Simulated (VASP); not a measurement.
# Where the states of LaB₆ lie

LaB₆ in the cubic space group Pm3̄m, with a = 4.147 Å. Computed with PBE+rVV10 in VASP (8 × 8 × 8 k-points). The cell was relaxed with PBE+rVV10. Zero is the Fermi level.

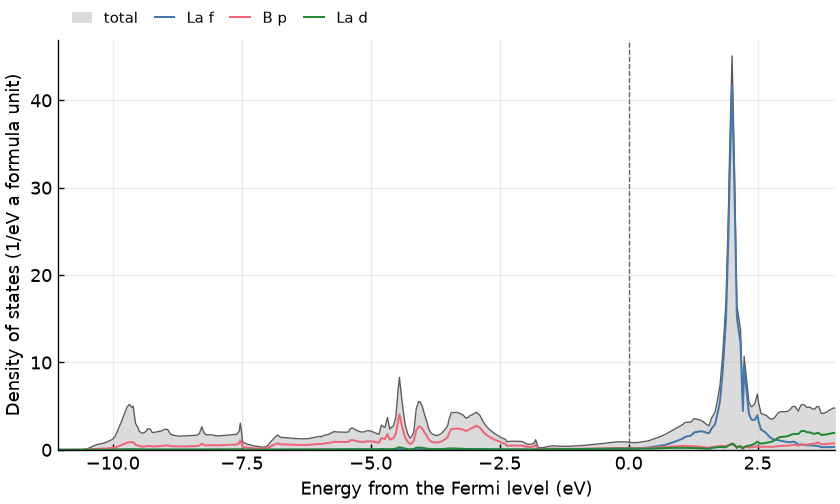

At the Fermi level there are 0.87 states per eV and formula unit. By $\gamma = \pi^2 k_B^2 N(E_F)/3$ this means an electronic heat capacity of 2.0 mJ/(mol K²) times the temperature, before electron–phonon coupling raises it. From about −10.6 eV up to zero the filled states follow one another without a break and hold 19 electrons a formula unit; taken together they are mainly B p (about 40 %). Of the uppermost eV alone B p makes up only about 20 %. The run's other 10 electrons a formula unit lie deeper. Shares are parts of the total, and like the curves by orbital they count only what lies inside spheres round the atoms. PBE puts the empty La 4f states 2 to 3 eV too low.

Measured cost: 71 s on 2 MPI ranks of AMD EPYC 7R43 (Zen 3), shared host (VASP, SCF and DOS, PBE+rVV10, LaB6, 7 atoms, k-mesh 8×8×8, cutoff 420 eV).
